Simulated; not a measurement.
Geometry relaxation of Cu3Sn (part 1 of 2)

The run: geometry relaxation of Cu3Sn (Fm-3m, 4 atoms in the cell). Method and program: DFT PBEsol, scalar-relativistic, plane waves, PAW, no spin polarisation.

The structure derives from a Materials Project entry. It belongs to a series of runs on one base structure; here: cell and atoms relaxed tightly for response. Figures and captions count atoms from 1; the log counts them from 0 in places.

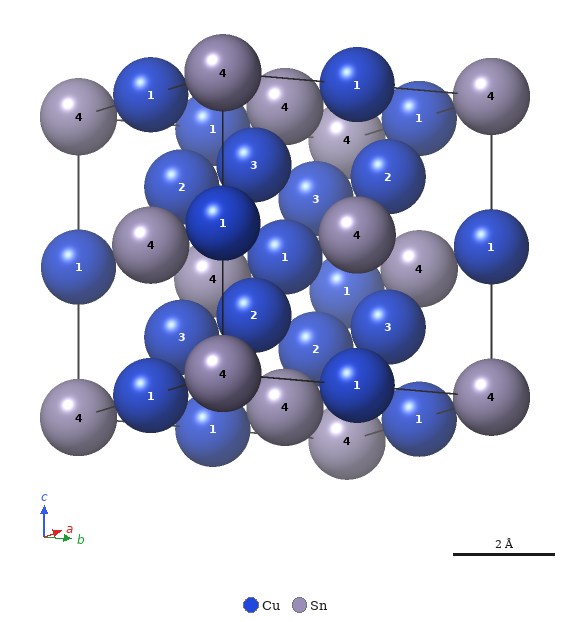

**Figure 1.** The input geometry (spheres-only view of the cell 4 times as large as that of the calculation, set on its symmetry axes, seen at an oblique angle; atoms are numbered from 1 in the order of the input).

**Input file**
```yaml
crystal:
  lattice:
    - [0.0, 3.0260442024, 3.0260442024]
    - [3.0260442024, 0.0, 3.0260442024]
    - [3.0260442024, 3.0260442024, 0.0]
  atoms:
    - { symbol: Cu, position: [0.5, 0.5, 0.5] }
    - { symbol: Cu, position: [0.75, 0.75, 0.75] }
    - { symbol: Cu, position: [0.25, 0.25, 0.25] }
    - { symbol: Sn, position: [0.0, 0.0, 0.0] }
basis:
  ecutwfc: 420
kpoints:
  mp_grid: { grid: [12, 12, 12] }
hamiltonian:
  xc: pbesol
scf:
  occupations: { method: fermi_dirac, width: 0.15 }
output:
  forces: true
  stress: true
  eigenvalues: true
  write_density: true
  write_potential: true
  elf: true
  volumetric_format: npy
relax:
  adjacent_minimum: "off"
  f_tol: 0.001
  max_steps: 60
  cell: { stress_tol: 0.01 }
```

Run as:
```bash
dft run input.yaml --threads 1 --pin off --max-ram 3072MiB --backend cpu --events-out ev --progress --plain --runs-dir out
```

**Log**
```
band count auto-derived: 44 (N_el = 71.0; filled up to band 36; 43 by the electrons, moments and atoms)
Engine: dft, x86_64-unknown-linux-gnu
Pseudopotentials: kind: paw
Pseudopotential: Cu, paw, valence charge 19, recommended cutoff 420 eV (normal), Cu.paw
Pseudopotential: Sn, paw, valence charge 14, recommended cutoff 420 eV (normal), Sn.paw
Functional definition: PBEsol
  exchange = pbesol_x
  correlation = pbesol_c
Crystal: 4 atoms, lattice volume = 55.419 Å³
Basis set: ecut = 420 eV, 1067 PW (Γ), exchange–correlation on 60×60×60 points (8 copies of the dense FFT grid, shifted against one another)
Bands: 44, of which v1, the nominal top of the filled ones, is band 36 counted from 1 (35 counted from 0)
Symmetry: 48 space group operations
Space group: Fm-3m (ITA 225), of the structure as read, at distance tolerance 3.8e-5 Å
k-points: 72 of 1728
Non-local potential: Cu, projectors of the file, l = 0: 3, l = 1: 2, l = 2: 3, l = 3: 1
Non-local potential: Sn, projectors of the file, l = 0: 2, l = 1: 2, l = 2: 2, l = 3: 2
PAW form: soft (Blöchl's): semilocal exchange-correlation on the pseudo side does not see the compensation charge
PAW frozen core: Cu, regenerated for the run's functional, and the local potential with it (the file was generated under x = pbe(κ = 0.804, μ = 0.2195149727645171), c = pbe(β = 0.06672455060314922))
PAW frozen core: Sn, regenerated for the run's functional, and the local potential with it (the file was generated under x = pbe(κ = 0.804, μ = 0.2195149727645171), c = pbe(β = 0.06672455060314922))
PAW one-centre angular grid: Cu, 590 points (default); XC on 64 Gauss nodes
PAW one-centre angular grid: Sn, 590 points (default); XC on 64 Gauss nodes
Initial density: superposition of atomic densities (neutral atoms: chi_scale 0, normalization atom), corrected by the library's trained network
Initial wavefunctions: pseudopotential atomic-orbital guess
Functional: x = pbesol(κ = 0.804, μ = 0.12345679012345678), c = pbesol(β = 0.046)
SCF iter   1: F=—  HF=-25715.941692 eV  |F-HF|=—  |Δ(HF+E_count)|=         —  Δρ=1.54e-2  dr2=7.20e-2  ethr=1.77e-3  ⟨swp⟩=6.4  Hψ=11671  notcnv=0  defer=17
preconditioner: auto → Kerker (q_TF=auto, 2.843 Å⁻¹)  [metal: Δε(μ)=0.048 eV  Ē_g=13.795 eV  σ=0.150 eV  W_gap=0.08  n_scr=14 (ndim 8)  ℏωp=34.2 eV  f_vac=0.000  D(μ)=0.87/eV (n_scr^D=0)]
SCF iter   2: F=—  HF=-25715.926297 eV  |F-HF|=—  |Δ(HF+E_count)|=   1.54e-2  Δρ=1.96e-3  dr2=1.33e-3  ethr=1.01e-4  ⟨swp⟩=2.0  Hψ=5203  notcnv=0  defer=24
SCF iter   3: F=—  HF=-25715.925344 eV  |F-HF|=—  |Δ(HF+E_count)|=   9.53e-4  Δρ=1.92e-3  dr2=1.48e-3  ethr=1.87e-6  ⟨swp⟩=2.0  Hψ=5273  notcnv=0  defer=24
SCF iter   4: F=—  HF=-25715.924862 eV  |F-HF|=—  |Δ(HF+E_count)|=   4.81e-4  Δρ=2.32e-4  dr2=2.96e-5  ethr=1.87e-6  ⟨swp⟩=2.2  Hψ=3990  notcnv=0  defer=24
SCF iter   5: F=—  HF=-25715.924902 eV  |F-HF|=—  |Δ(HF+E_count)|=   3.98e-5  Δρ=1.01e-4  dr2=7.63e-6  ethr=4.16e-8  ⟨swp⟩=2.0  Hψ=5636  notcnv=0  defer=24
SCF iter   6: F=—  HF=-25715.924901 eV  |F-HF|=—  |Δ(HF+E_count)|=   1.49e-6  Δρ=1.00e-4  dr2=3.52e-6  ethr=1.08e-8  ⟨swp⟩=3.0  Hψ=6280  notcnv=0  defer=24
SCF iter   7: F=—  HF=-25715.924900 eV  |F-HF|=—  |Δ(HF+E_count)|=   7.81e-7  Δρ=1.96e-5  dr2=2.91e-7  ethr=4.95e-9  ⟨swp⟩=2.0  Hψ=4933  notcnv=0  defer=24
SCF iter   8: F=-25715.924900 eV  HF=-25715.924900 eV  |F-HF|=2.94e-8  |Δ(HF+E_count)|=   2.44e-8  Δρ=5.70e-6  dr2=3.29e-8  ethr=1.41e-10  ⟨swp⟩=10.6  Hψ=20255  notcnv=0
SCF 1 converged in 8 iterations: F = -25715.924900 eV  dr2 = 3.29e-8
  greatest PAW one-centre occupation: 1.000 electrons in one spin orbital (limit 2), on the Cu atom at site 0 (counted from 0), in its partial waves of l = 0
relax step   1: F+E_penalty+E_count = -25715.92489994 eV  Δ(F+E_penalty+E_count) = +0.000e0 eV  max|allowed force component| = 4.048e-18 eV/Å  Δτ_max = 0.0000 Å  P = +0.182 GPa  Ω = 55.419 Å³  (8 SCF iters, dr2 threshold 1.00e-7 eV, accepted)
Crystal: 4 atoms, lattice volume = 55.490 Å³
Initial density: handed on by an earlier stage of this run
Initial wavefunctions: those handed on with the density
iter 1 solved again at ethr=8.69e-8 eV; its pass at ethr=3.10e-3 eV (dr2=6.17e-5 eV) is discarded
SCF iter   1: F=—  HF=-25715.924905 eV  |F-HF|=—  |Δ(HF+E_count)|=         —  Δρ=4.05e-4  dr2=6.22e-5  ethr=8.69e-8  ⟨swp⟩=2.1  Hψ=12784  notcnv=0
preconditioner: auto → Kerker (q_TF=auto, 2.843 Å⁻¹)  [metal: Δε(μ)=0.044 eV  Ē_g=13.861 eV  σ=0.150 eV  W_gap=0.07  n_scr=14 (ndim 8)  ℏωp=34.2 eV  f_vac=0.000  D(μ)=0.87/eV (n_scr^D=0)]
SCF iter   2: F=—  HF=-25715.924894 eV  |F-HF|=—  |Δ(HF+E_count)|=   1.07e-5  Δρ=8.24e-5  dr2=3.92e-6  ethr=8.69e-8  ⟨swp⟩=2.0  Hψ=4055  notcnv=0
SCF iter   3: F=—  HF=-25715.924892 eV  |F-HF|=—  |Δ(HF+E_count)|=   1.72e-6  Δρ=6.14e-5  dr2=2.14e-6  ethr=5.52e-9  ⟨swp⟩=2.0  Hψ=4103  notcnv=0
SCF iter   4: F=—  HF=-25715.924892 eV  |F-HF|=—  |Δ(HF+E_count)|=   3.77e-7  Δρ=1.56e-5  dr2=6.70e-8  ethr=3.01e-9  ⟨swp⟩=2.0  Hψ=4191  notcnv=0
iter 5 did not close the SCF: its close was put off for the readings that it lacked (scf_convergence_deferred on its scf_iter line)
SCF iter   5: F=-25715.924892 eV  HF=-25715.924892 eV  |F-HF|=2.11e-8  |Δ(HF+E_count)|=   9.52e-8  Δρ=6.86e-6  dr2=1.53e-8  ethr=9.44e-11  ⟨swp⟩=2.0  Hψ=5717  notcnv=0
SCF iter   6: F=-25715.924892 eV  HF=-25715.924892 eV  |F-HF|=8.37e-11  |Δ(HF+E_count)|=   4.23e-9  Δρ=1.63e-6  dr2=1.19e-9  ethr=2.15e-11  ⟨swp⟩=5.0  Hψ=18123  notcnv=0
SCF 2 converged in 6 iterations: F = -25715.924892 eV  dr2 = 1.19e-9
relax step   2: F+E_penalty+E_count = -25715.92489180 eV  Δ(F+E_penalty+E_count) = +8.144e-6 eV  max|allowed force component| = 8.963e-18 eV/Å  Δτ_max = 0.0000 Å  P = +0.017 GPa  Ω = 55.490 Å³  energy of the carried Pulay correction = -5.212e-5 eV  (6 SCF iters, dr2 threshold 8.27e-8 eV, accepted)
Crystal: 4 atoms, lattice volume = 55.497 Å³
iter 1 solved again at ethr=9.24e-10 eV; its pass at ethr=3.10e-3 eV (dr2=6.56e-7 eV) is discarded
SCF iter   1: F=—  HF=-25715.924887 eV  |F-HF|=—  |Δ(HF+E_count)|=         —  Δρ=4.11e-5  dr2=6.61e-7  ethr=9.24e-10  ⟨swp⟩=2.2  Hψ=12858  notcnv=0
preconditioner: auto → Kerker (q_TF=auto, 2.843 Å⁻¹)  [metal: Δε(μ)=0.044 eV  Ē_g=13.858 eV  σ=0.150 eV  W_gap=0.07  n_scr=14 (ndim 8)  ℏωp=34.2 eV  f_vac=0.000  D(μ)=0.87/eV (n_scr^D=0)]
SCF iter   2: F=—  HF=-25715.924887 eV  |F-HF|=—  |Δ(HF+E_count)|=   1.37e-7  Δρ=9.37e-6  dr2=5.33e-8  ethr=9.24e-10  ⟨swp⟩=2.0  Hψ=4027  notcnv=0
SCF iter   3: F=—  HF=-25715.924887 eV  |F-HF|=—  |Δ(HF+E_count)|=   2.11e-8  Δρ=7.00e-6  dr2=2.87e-8  ethr=7.50e-11  ⟨swp⟩=2.4  Hψ=4307  notcnv=0
SCF iter   4: F=—  HF=-25715.924887 eV  |F-HF|=—  |Δ(HF+E_count)|=   5.59e-9  Δρ=1.70e-6  dr2=1.02e-9  ethr=4.04e-11  ⟨swp⟩=2.1  Hψ=3921  notcnv=0
iter 5 did not close the SCF: its close was put off for the readings that it lacked (scf_convergence_deferred on its scf_iter line)
SCF iter   5: F=-25715.924887 eV  HF=-25715.924887 eV  |F-HF|=2.55e-10  |Δ(HF+E_count)|=   1.06e-9  Δρ=7.77e-7  dr2=2.00e-10  ethr=1.44e-12  ⟨swp⟩=2.0  Hψ=5717  notcnv=0
SCF iter   6: F=-25715.924887 eV  HF=-25715.924887 eV  |F-HF|=1.09e-11  |Δ(HF+E_count)|=  5.09e-11  Δρ=2.15e-7  dr2=2.43e-11  ethr=1.00e-12  ⟨swp⟩=4.8  Hψ=14863  notcnv=0
SCF 3 converged in 6 iterations: F = -25715.924887 eV  dr2 = 2.43e-11
relax step   3: F+E_penalty+E_count = -25715.92488693 eV  Δ(F+E_penalty+E_count) = +4.870e-6 eV  max|allowed force component| = 6.650e-18 eV/Å  Δτ_max = 0.0000 Å  P = +0.000 GPa  Ω = 55.497 Å³  energy of the carried Pulay correction = -5.736e-5 eV  (6 SCF iters, dr2 threshold 6.89e-10 eV, accepted)
Initial wavefunctions: pseudopotential atomic-orbital guess (no wavefunctions were taken with the density)
iter 1 solved again at ethr=7.88e-9 eV; its pass at ethr=3.10e-3 eV (dr2=5.59e-6 eV) is discarded
SCF iter   1: F=—  HF=-25715.924953 eV  |F-HF|=—  |Δ(HF+E_count)|=         —  Δρ=3.66e-6  dr2=9.61e-10  ethr=7.88e-9  ⟨swp⟩=4.0  Hψ=21395  notcnv=0
preconditioner: auto → Kerker (q_TF=auto, 2.843 Å⁻¹)  [metal: Δε(μ)=0.044 eV  Ē_g=13.857 eV  σ=0.150 eV  W_gap=0.07  n_scr=14 (ndim 8)  ℏωp=34.2 eV  f_vac=0.000  D(μ)=0.87/eV (n_scr^D=0)]
SCF iter   2: F=—  HF=-25715.924953 eV  |F-HF|=—  |Δ(HF+E_count)|=   4.39e-8  Δρ=2.63e-6  dr2=1.98e-9  ethr=1.35e-12  ⟨swp⟩=2.7  Hψ=6009  notcnv=0
SCF iter   3: F=—  HF=-25715.924953 eV  |F-HF|=—  |Δ(HF+E_count)|=  7.28e-12  Δρ=1.01e-6  dr2=3.20e-10  ethr=1.35e-12  ⟨swp⟩=1.9  Hψ=4024  notcnv=0
SCF iter   4: F=—  HF=-25715.924953 eV  |F-HF|=—  |Δ(HF+E_count)|=  1.24e-10  Δρ=1.25e-7  dr2=8.87e-12  ethr=1.00e-12  ⟨swp⟩=2.2  Hψ=3921  notcnv=0
SCF iter   5: F=—  HF=-25715.924953 eV  |F-HF|=—  |Δ(HF+E_count)|=  1.09e-11  Δρ=8.11e-8  dr2=1.67e-12  ethr=1.00e-12  ⟨swp⟩=1.0  Hψ=3168  notcnv=0
iter 6 did not close the SCF: its close was put off for the readings that it lacked (scf_convergence_deferred on its scf_iter line)
SCF iter   6: F=-25715.924953 eV  HF=-25715.924953 eV  |F-HF|=0.00e0  |Δ(HF+E_count)|=  3.64e-12  Δρ=5.24e-8  dr2=7.17e-13  ethr=1.00e-12  ⟨swp⟩=1.0  Hψ=3168  notcnv=0
iter 7 did not close the SCF: its close was put off for the readings that it lacked (scf_convergence_deferred on its scf_iter line)
SCF iter   7: F=-25715.924953 eV  HF=-25715.924953 eV  |F-HF|=3.64e-12  |Δ(HF+E_count)|=    0.00e0  Δρ=8.48e-9  dr2=2.33e-14  ethr=1.00e-12  ⟨swp⟩=1.0  Hψ=3168  notcnv=0
iter 8 did not close the SCF: its close was put off for the readings that it lacked (scf_convergence_deferred on its scf_iter line)
SCF iter   8: F=-25715.924953 eV  HF=-25715.924953 eV  |F-HF|=0.00e0  |Δ(HF+E_count)|=    0.00e0  Δρ=2.48e-9  dr2=2.75e-15  ethr=1.00e-12  ⟨swp⟩=1.0  Hψ=3168  notcnv=0
iter 9 did not close the SCF: its close was put off for the readings that it lacked (scf_convergence_deferred on its scf_iter line)
SCF iter   9: F=-25715.924953 eV  HF=-25715.924953 eV  |F-HF|=3.64e-12  |Δ(HF+E_count)|=  7.28e-12  Δρ=4.49e-10  dr2=6.69e-17  ethr=1.00e-12  ⟨swp⟩=1.0  Hψ=3168  notcnv=0
SCF iter  10: F=-25715.924953 eV  HF=-25715.924953 eV  |F-HF|=1.09e-11  |Δ(HF+E_count)|=  3.64e-12  Δρ=6.90e-11  dr2=1.32e-18  ethr=1.00e-12  ⟨swp⟩=1.2  Hψ=6713  notcnv=0
SCF 4 converged in 10 iterations: F = -25715.924953 eV  dr2 = 1.32e-18
relax step   4: F+E_penalty+E_count = -25715.92495273 eV  Δ(F+E_penalty+E_count) = -6.581e-5 eV  max|allowed force component| = 1.099e-17 eV/Å  Δτ_max = 0.0000 Å  P = -0.001 GPa  Ω = 55.497 Å³  stress off target by 1.13e-3 GPa  SCF on the basis re-selected at this cell (its energy is not comparable with the rows above)  (10 SCF iters)
```

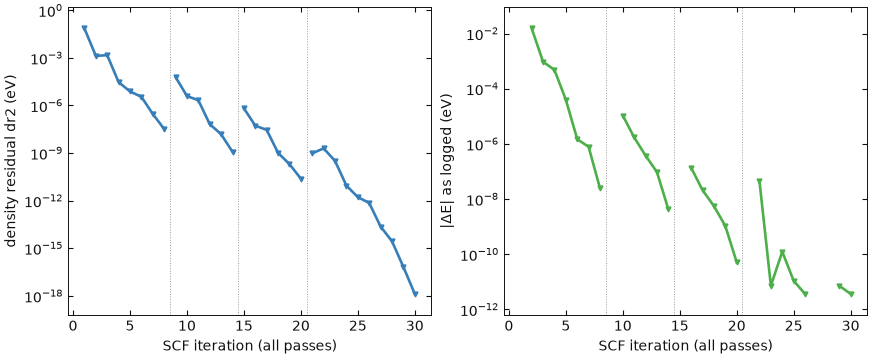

**Figure 2.** Convergence of the self-consistent field: density residual dr2 and size of the energy change against the SCF iteration. The dotted lines part the SCF passes of the relaxation: geometry steps, rejected trials and re-solves on a re-selected basis. The passes take 8, 6, 6 and 10 iterations.

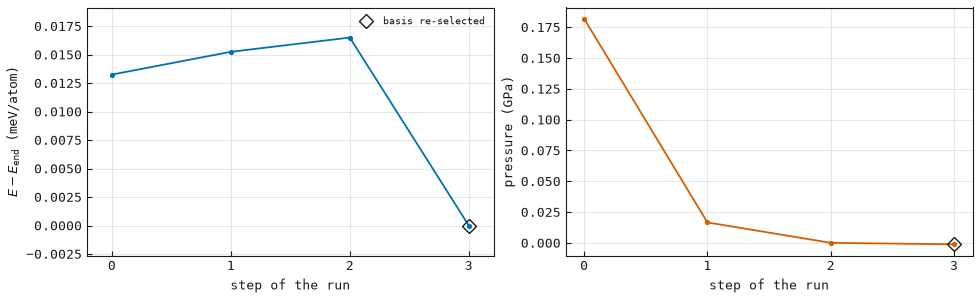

**Figure 3.** Progress of the relaxation, step by step (the first geometry is step 0 here and step 1 in the log). Over 2 geometry steps the energy rises by next to nothing (0.0 meV per atom). All forces vanish by symmetry, so only the cell relaxes. Pressure: 0.18 GPa at the start and 0.00 GPa at the end. No atom moves by more than 0.005 Å relative to the cell. The volume changes by +0.1 %, with a = b = c 6.052 → 6.055 Å (0.0 %). The space group stays Fm-3m (No. 225). A last SCF at the same geometry on a re-selected plane-wave basis shifts the energy by next to nothing (0.0 meV per atom).

Run time: the PBEsol cell relaxation behind this (4 atoms in its input) took 37 s on one thread of Intel Xeon Platinum 8488C (Sapphire Rapids), with a peak memory of 0.49 GiB. The host was shared with other jobs. The program was a development build.
